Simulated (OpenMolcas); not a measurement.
Cr⁴⁺: multiconfigurational calculation

System: Cr⁴⁺, among 6 point charges of −2 e at 2.18 Å, octahedron (Oh), whose field is part of the energies.
Method: state-averaged SS-CASPT2, IPEA shift 0.25, imaginary shift 0.1 hartree, closed shells 3s 3p correlated, active space 2 electrons in the shell 3d, basis ANO-RCC-VDZP, DKH2 scalar Hamiltonian, spin-orbit coupling by RASSI with atomic mean-field integrals (OpenMolcas).

## Input
```
&GATEWAY
Coord
1

Cr 0.0 0.0 0.0
Basis=ANO-RCC-VDZP
Group=XYZ
NoMove
AngMom=0.0 0.0 0.0
AMFI
XField
3 Angstrom 0
2.180000 0.000000 0.000000 -2.000000
0.000000 2.180000 0.000000 -2.000000
0.000000 0.000000 2.180000 -2.000000
&SEWARD
&RASSCF
FileOrb=start.orb
Symmetry=1
Spin=3
nActEl=2 0 0
Inactive=3 6
Ras2=5 0
CIRoot=10 10 1
SDav=10
CIMx=300
Iter=120 100
PrWF=0.3
OrbListing=Nothing
MaxOrb=0
>>> COPY $Project.JobIph JOB001
&RASSCF
FileOrb=start.orb
Symmetry=1
Spin=1
nActEl=2 0 0
Inactive=3 6
Ras2=5 0
CIRoot=15 15 1
SDav=15
CIMx=300
Iter=120 100
PrWF=0.3
OrbListing=Nothing
MaxOrb=0
>>> COPY $Project.JobIph JOB002
&RASSI
NrOfJobIphs=2 10 15
1 2 3 4 5 6 7 8 9 10
1 2 3 4 5 6 7 8 9 10 11 12 13 14 15
IphNames
JOB001
JOB002
EJob
SpinOrbit
DIPRint=1.0
SOCoupling=1000.0
Subsets=2
Property=9
'ANGMOM' 1 'ANGMOM' 2 'ANGMOM' 3 'MLTPL  1' 1 'MLTPL  1' 2 'MLTPL  1' 3
'AMFI' 1 'AMFI' 2 'AMFI' 3
SOProperty=3
'ANGMOM' 1 'ANGMOM' 2 'ANGMOM' 3
>>> COPY JOB001 $Project.JobIph
&CASPT2
Multistate=10 1 2 3 4 5 6 7 8 9 10
NoMult
Frozen=2 3
IPEA=0.25
Imaginary=0.1
MaxIter=60
WThr=0.0 0.3 0.05
PrWF=0.5
NoMix
>>> COPY JOB002 $Project.JobIph
&CASPT2
Multistate=15 1 2 3 4 5 6 7 8 9 10 11 12 13 14 15
NoMult
Frozen=2 3
IPEA=0.25
Imaginary=0.1
MaxIter=60
WThr=0.0 0.3 0.05
PrWF=0.5
NoMix
```

The file start.orb holds starting orbitals from an earlier step. A driver script formed the levels outside the program, from RASSI's spin-orbit matrix and the CASPT2 energies (for multi-state variants, the effective Hamiltonian), averaged over the components of each term or state. The log and the time are those of the CASPT2 step.

Command:
```bash
OMP_NUM_THREADS=1 MOLCAS_MEM=1689 MOLCAS_PROJECT=a pymolcas a.inp > a.log  # once for each step of the input, in one work folder
```

## The program's output (extracts)
```
--- CASPT2 ---
Orbital specifications:
      -----------------------

      Symmetry species                           1   2
                                                ag  au
      Frozen orbitals                            2   3
      Inactive orbitals                          1   3
      Active orbitals                            5   0
      Secondary orbitals                         7  13
      Deleted orbitals                           0   0
      Number of basis functions                 15  19
Type of calculation                        SS-CASPT2
      Fock operator                              state-specific
      IPEA shift                                 0.25
      Real shift                                 0.00
      Imaginary shift                            0.10
      The input orbitals will be transformed to quasi-canonical
Reference energy:       -1057.6566852137
      E2 (Non-variational):      -0.2282041356
      Shift correction:          -0.0000626769
      E2 (Variational):          -0.2282668125
      Total energy:           -1057.8849520262
      Residual norm:              0.0000001192
      Reference weight:           0.96488
      Contributions to the CASPT2 correlation energy
      Active & Virtual Only:         -0.0033283064
      One Inactive Excited:          -0.0771119228
      Two Inactive Excited:          -0.1477639064
Reference energy:       -1057.6566852137
      E2 (Non-variational):      -0.2282048382
      Shift correction:          -0.0000626781
      E2 (Variational):          -0.2282675163
      Total energy:           -1057.8849527299
      Residual norm:              0.0000001193
      Reference weight:           0.96488
      Contributions to the CASPT2 correlation energy
      Active & Virtual Only:         -0.0033284012
      One Inactive Excited:          -0.0771121499
      Two Inactive Excited:          -0.1477642871
::    CASPT2 Root  1     Total energy:  -1057.88495203
::    CASPT2 Root  2     Total energy:  -1057.88495273
::    CASPT2 Root  3     Total energy:  -1057.88618275
::    CASPT2 Root  4     Total energy:  -1057.87860581
::    CASPT2 Root  5     Total energy:  -1057.87820775
::    CASPT2 Root  6     Total energy:  -1057.87719093
::    CASPT2 Root  7     Total energy:  -1057.86476542
::    CASPT2 Root  8     Total energy:  -1057.80539767
::    CASPT2 Root  9     Total energy:  -1057.80551886
::    CASPT2 Root 10     Total energy:  -1057.80551650
--- CASPT2 ---
Orbital specifications:
      -----------------------

      Symmetry species                           1   2
                                                ag  au
      Frozen orbitals                            2   3
      Inactive orbitals                          1   3
      Active orbitals                            5   0
      Secondary orbitals                         7  13
      Deleted orbitals                           0   0
      Number of basis functions                 15  19
Type of calculation                        SS-CASPT2
      Fock operator                              state-specific
      IPEA shift                                 0.25
      Real shift                                 0.00
      Imaginary shift                            0.10
      The input orbitals will be transformed to quasi-canonical
Reference energy:       -1057.5809632831
      E2 (Non-variational):      -0.2423351350
      Shift correction:          -0.0000746582
      E2 (Variational):          -0.2424097932
      Total energy:           -1057.8233730763
      Residual norm:              0.0000001579
      Reference weight:           0.96116
      Contributions to the CASPT2 correlation energy
      Active & Virtual Only:         -0.0082707540
      One Inactive Excited:          -0.0778215685
      Two Inactive Excited:          -0.1562428125
Reference energy:       -1057.5809632831
      E2 (Non-variational):      -0.2423703113
      Shift correction:          -0.0000746796
      E2 (Variational):          -0.2424449909
      Total energy:           -1057.8234082740
      Residual norm:              0.0000001516
      Reference weight:           0.96115
      Contributions to the CASPT2 correlation energy
      Active & Virtual Only:         -0.0082586791
      One Inactive Excited:          -0.0778407451
      Two Inactive Excited:          -0.1562708871
::    CASPT2 Root  1     Total energy:  -1057.82337308
::    CASPT2 Root  2     Total energy:  -1057.82340827
::    CASPT2 Root  3     Total energy:  -1057.82316177
::    CASPT2 Root  4     Total energy:  -1057.81884217
::    CASPT2 Root  5     Total energy:  -1057.81883994
::    CASPT2 Root  6     Total energy:  -1057.78013885
::    CASPT2 Root  7     Total energy:  -1057.78014555
::    CASPT2 Root  8     Total energy:  -1057.78015448
::    CASPT2 Root  9     Total energy:  -1057.77049250
::    CASPT2 Root 10     Total energy:  -1057.77108277
::    CASPT2 Root 11     Total energy:  -1057.77086054
::    CASPT2 Root 12     Total energy:  -1057.77261588
::    CASPT2 Root 13     Total energy:  -1057.77251252
::    CASPT2 Root 14     Total energy:  -1057.77354200
::    CASPT2 Root 15     Total energy:  -1057.63668899
```

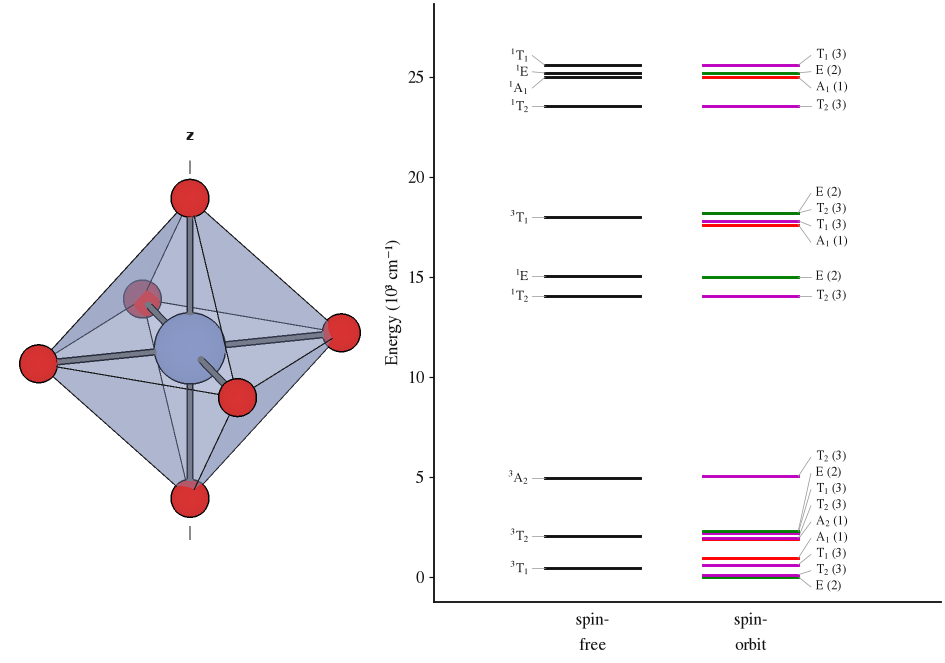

Cr⁴⁺ (3d²) among 6 point charges of −2 e at 2.18 Å, arranged as: octahedron (Oh), with its levels. Labels give the representation in O, Td, D4 or D3 as the site allows (double group for half-integer spin) where it could be assigned and, in brackets, the degeneracy; spin-free states, where drawn, share the zero of the spin-orbit levels. The ground level is E, doubly degenerate, 100 % from states of spin multiplicity 3. Its principal g values are all close to zero. The next level lies at 100 cm⁻¹ (T₂). The lowest spin-free state is ³T₁, from the free-ion F term; of the same spin there follow at 1,620 cm⁻¹ (³T₂), 4,520 cm⁻¹ (³A₂) and 17,500 cm⁻¹ (³T₁) above it.

## Summary

- outcome: converged; degenerate states are split by up to 311 cm⁻¹
- energy of the lowest spin-free term: −1057.88536 hartree
- energy of the lowest spin-orbit level: −1057.88729 hartree
- CASPT2 correlation energy: −0.2287 hartree
- largest spread among components of a term: 310.5 cm⁻¹
- lowest reference weight: 0.956
- hardware: 1 thread of Arm Neoverse V2, 24 GiB of memory available, shared host
- wall time: 1.4 s

## Notes

The components of ³T2, which symmetry makes degenerate, are split by 311 cm⁻¹ in CASPT2, and those of 3 more by over 50 cm⁻¹. This is an artefact; the levels of such states rest on averages and are uncertain by about as much. To bear in mind: point charges lack covalency, field too small at true ligand charges.
